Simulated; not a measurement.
# How the atoms sit in TlNO₂

TlNO₂ (space group P1, No. 1), with a = 3.430 Å, b = 4.489 Å, c = 4.493 Å, α = 101.0°, β = 90.7° and γ = 92.0°. Cell and atoms were relaxed with PBEsol.

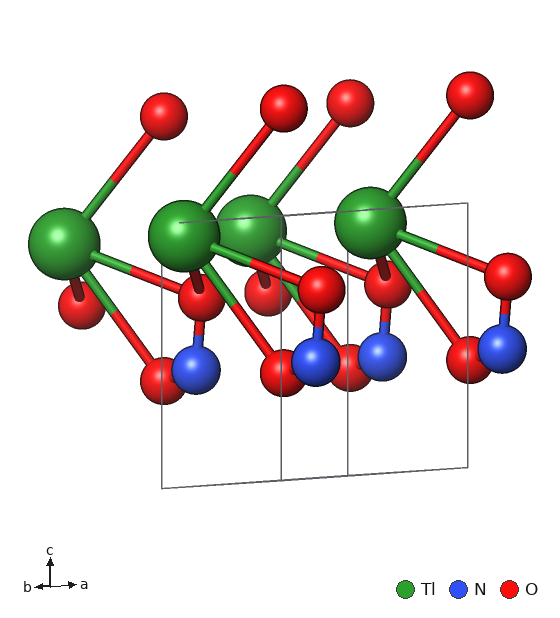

Thin lines mark the conventional cell. Atoms beyond the cell are drawn where they complete the neighbours of those inside.

**How many O atoms surround each Tl, and how far away?** Four O, 2.81–2.84 Å away.

**How many O atoms surround each N, and how far away?** Two O, 1.26 Å away.

**And seen from O: to which atoms is it bound?** To one N and two Tl.

Whether TlNO₂ takes this structure at room conditions isn't tested here.

Measured cost: 70 s on 2 threads of AMD EPYC 9R45 (Zen 5), shared host (cell relaxation, PBEsol, TlNO2, 4 atoms, k-mesh 8×6×6, cutoff 420 eV).
